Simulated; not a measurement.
# FeO: 6 runs along one coordinate

System: FeO (Fm-3m, 2 atoms in the cell).
Method: Kohn-Sham DFT of a periodic cell, PBE, built-in PAW earlier set, spin-polarised.

The 6 runs differ only in the geometry, by an even scaling of the cell at fixed fractional positions. The structure derives from an entry of the Crystallography Open Database.

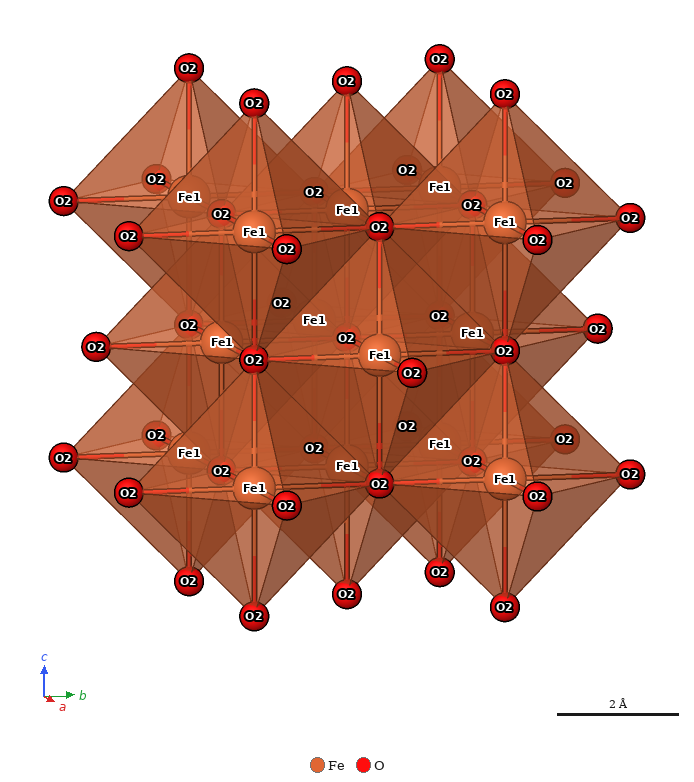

Figure 1. The structure of run 4 (polyhedral view of the cell 4 times as large as that of the calculation, set on its symmetry axes, seen slightly off an axis; polyhedra are completed across the faces of the cell; atoms are numbered from 1 in the order of the input). An atom can appear more than once, as a periodic image.

### Input of run 4
```yaml
crystal:
  lattice:
    - [0.0, 2.15540016, 2.15540016]
    - [2.15540016, 0.0, 2.15540016]
    - [2.15540016, 2.15540016, 0.0]
  atoms:
    - { symbol: Fe, position: [0.0, 0.0, 0.0], spin: 3.0 }
    - { symbol: O, position: [0.5, 0.5, 0.5] }
hamiltonian:
  xc: pbe
  pseudopotentials: { kind: paw, level: accurate }
magnetization:
  spin_polarized: true
kpoints:
  mp_grid: { grid: [11, 11, 11] }
scf:
  occupations: { method: fermi_dirac, width: 0.05 }
output:
  forces: true
  stress: true
  eigenvalues: true
```

Command:
```bash
dft run input.yaml --threads 2 --pin off --max-ram 5632MiB --backend cpu --events-out ev --progress --plain --runs-dir out
```

Run 2 differs from it as follows:
```diff
-    - [0.0, 2.15540016, 2.15540016]
-    - [2.15540016, 0.0, 2.15540016]
-    - [2.15540016, 2.15540016, 0.0]
+    - [0.0, 2.1262695598, 2.1262695598]
+    - [2.1262695598, 0.0, 2.1262695598]
+    - [2.1262695598, 2.1262695598, 0.0]
```

### Results, with one run withheld

```csv
run,volume per atom (Å³),"free energy per atom, from the lowest run given (meV)",pressure (GPa)
1,9.413,22.24,12.82
2,9.613,?,?
3,9.813,2.08,3.64
4,10.013,0.00,−0.24
5,10.414,9.15,−6.84
6,10.614,19.49,−9.64
```

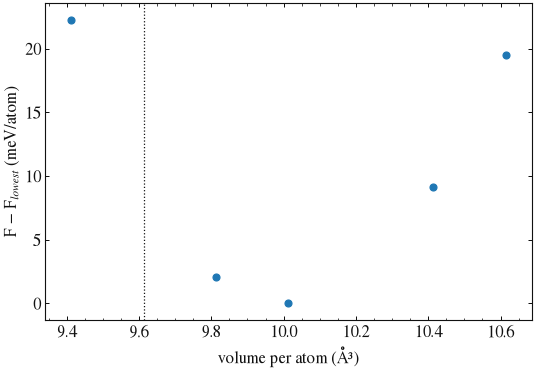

Figure 2. Free energy per atom of the runs given; the dotted line marks run 2.

Fit the runs given and predict run 2.

A cubic polynomial in V^(−2/3) (the Birch–Murnaghan form), fitted to the 5 runs given, misses them by at most 0.01 meV per atom. With x = V^(−2/3) − 0.21490 Å⁻², it reads F = 0.063585 − 299.79 x + 2.7953e+05 x² + 2.9548e+05 x³ (meV per atom). At run 2 it gives 9.30 meV per atom, and the run itself gives 9.29. The slope of the fit gives a pressure −dF/dV of 7.99 GPa there, and the run prints 7.98 GPa. The fit has its minimum at 10.001 Å³ per atom, where V d²F/dV² gives 185 GPa: the bulk modulus at this level, since symmetry fixes the shape and the positions.

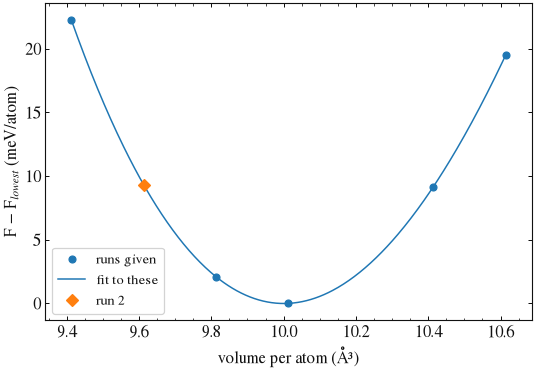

Figure 3. The fit and the withheld run.

### Output, shortened to warnings, some set-up lines, iterations and results (run 2)
```
Basis set: ecut = 950 eV, 1243 PW (Γ), exchange–correlation on 64×64×64 points (8 copies of the dense FFT grid, shifted against one another)
Symmetry: 48 space group operations
k-points: 56 of 1331
Initial density: superposition of atomic densities (chi_scale 0.1, normalization cell, long waves kept (reshape's long-wave potential 0.00 eV rms))
[...]
SCF iter   1: F=—  HF=-5049.563216 eV  |F-HF|=—  |Δ(HF+E_count)|=         —  Δρ=1.15e-1 (↑1.15e-1 ↓7.02e-2)  dr2=4.26e0  dr2_m=4.00e-1  M=3.378 μB ∫|m|=3.378 μB  β_m=0.30  …
SCF iter   2: F=—  HF=-5049.598625 eV  |F-HF|=—  |Δ(HF+E_count)|=   3.54e-2  Δρ=8.88e-2 (↑8.88e-2 ↓4.93e-2)  dr2=4.96e-1  dr2_m=7.69e-1  M=3.897 μB ∫|m|=3.897 μB  β_m=0.44  …
SCF iter   3: F=—  HF=-5049.503680 eV  |F-HF|=—  |Δ(HF+E_count)|=   9.49e-2  Δρ=3.96e-2 (↑3.96e-2 ↓3.30e-2)  dr2=6.23e-2  dr2_m=2.14e-1  M=3.975 μB ∫|m|=3.978 μB  β_m=0.63  …
SCF iter   4: F=—  HF=-5049.467046 eV  |F-HF|=—  |Δ(HF+E_count)|=         —  Δρ=1.18e-2 (↑1.18e-2 ↓4.31e-3)  dr2=2.20e-2  dr2_m=5.82e-3  M=4.000 μB ∫|m|=4.008 μB  β_m=0.63  …
SCF iter   5: F=—  HF=-5049.470154 eV  |F-HF|=—  |Δ(HF+E_count)|=   3.11e-3  Δρ=4.24e-3 (↑1.15e-3 ↓4.24e-3)  dr2=2.34e-3  dr2_m=6.56e-4  M=3.999 μB ∫|m|=4.009 μB  β_m=0.59  …
SCF iter   6: F=—  HF=-5049.469500 eV  |F-HF|=—  |Δ(HF+E_count)|=   6.53e-4  Δρ=1.93e-3 (↑1.93e-3 ↓1.04e-3)  dr2=1.25e-4  dr2_m=3.69e-4  M=4.000 μB ∫|m|=4.010 μB  β_m=0.74  …
SCF iter   7: F=—  HF=-5049.469629 eV  |F-HF|=—  |Δ(HF+E_count)|=   1.29e-4  Δρ=1.03e-3 (↑9.17e-4 ↓1.03e-3)  dr2=5.24e-4  dr2_m=1.67e-5  M=4.000 μB ∫|m|=4.011 μB  β_m=0.53  …
SCF iter   8: F=—  HF=-5049.469603 eV  |F-HF|=—  |Δ(HF+E_count)|=   2.59e-5  Δρ=1.18e-4 (↑1.18e-4 ↓1.10e-4)  dr2=5.85e-6  dr2_m=5.82e-7  M=4.000 μB ∫|m|=4.011 μB  β_m=0.70  …
SCF iter   9: F=—  HF=-5049.469603 eV  |F-HF|=—  |Δ(HF+E_count)|=   6.60e-7  Δρ=2.35e-5 (↑2.10e-5 ↓2.35e-5)  dr2=8.82e-9  dr2_m=8.34e-8  M=4.000 μB ∫|m|=4.011 μB  β_m=0.85  …
SCF iter  10: F=-5049.469603 eV  HF=-5049.469603 eV  |F-HF|=4.67e-9  |Δ(HF+E_count)|=   7.74e-8  Δρ=4.71e-6 (↑4.71e-6 ↓2.29e-6)  dr2=5.09e-9  dr2_m=9.76e-10  M=4.000 μB …
SCF 1 converged in 10 iterations: F = -5049.469603 eV  dr2 = 5.09e-9
SCF converged after 10 iterations
Magnetization: 3.9996 μB (12.9998 up, 9.0002 down)
Absolute magnetization: 4.0109 μB (∫|ρ↑−ρ↓|, with the PAW one-centre terms)
Spin contamination: 0.0108 ħ² per cell (⟨S²⟩ above its minimum at these occupations)
Per-site moments (μB) at R_I (Å): [(3.433627317528172, 0.8770861934174999), (0.32979738675610976, 0.8770861934174999)]
Free energy (F): -5049.469603 eV
Harris-Foulkes:  -5049.469603 eV  (|F-HF|=4.67e-9)
Internal energy: -5049.458635 eV  (E = F + TS)
E sigma→0 (E₀):  -5049.464119 eV
Entropy (-TS):   -0.010968 eV (-5.484 meV/atom)
Fermi energy:    15.641266 eV
--- Per-component energies (eV) ---
  E_band       = -246.071900
  E_kinetic    = 846.643493
  E_local      = -3139.471294  (includes V_loc(G=0)·N_el)
  E_nonlocal   = 539.009305
  E_hartree    = 956.806960
  E_xc         = -244.833204
  E_vxc        = -306.752576  (∫ρ·V_xc dr)
  E_paw        = -1386.735880  (= ΣΔE_a, less E_core_relax)
  E_vpaw       = -99.117090  (= ΣTr[D̂ρ^β], less what the cores' own moments, if any, meet on the grid)
  E_core_relax = -0.000019  (the energy of the cores' relaxation)
  E_aug_tail   = 0.000037  (compensation charges beyond the density's cutoff)
  E_ewald      = -2620.878033
  E_smearing   = -0.010968  (= −TS)
  E_closure    = 0.000000  (closes the sum)
  Σ components = -5049.469603   (vs F -5049.469603, Δ=0.00e0)
--- Forces (eV/Å), atoms counted from 1 ---
  atom   1  Fe    -0.00000000     0.00000000     0.00000000
  atom   2  O      0.00000000     0.00000000     0.00000000
  max |Σ_I F_I| component: 2.99e-29 eV/Å
--- Stress (GPa, compression-positive) ---
        7.983125      -0.000000       0.000000
        0.000000       7.983125      -0.000000
        0.000000       0.000000       7.983125
  P = ⅓ Tr σ = 7.9831 GPa (79.831 kbar)
```

Cost: 6 timed runs behind this (PBE single point; inputs of 2 atoms) took 4.4 to 5.1 s of wall time each (median 4.7 s), on 2 threads of Intel Xeon Platinum 8259CL (Skylake/Cascade Lake). The hosts were shared, so the times are rough. The program was a development build.
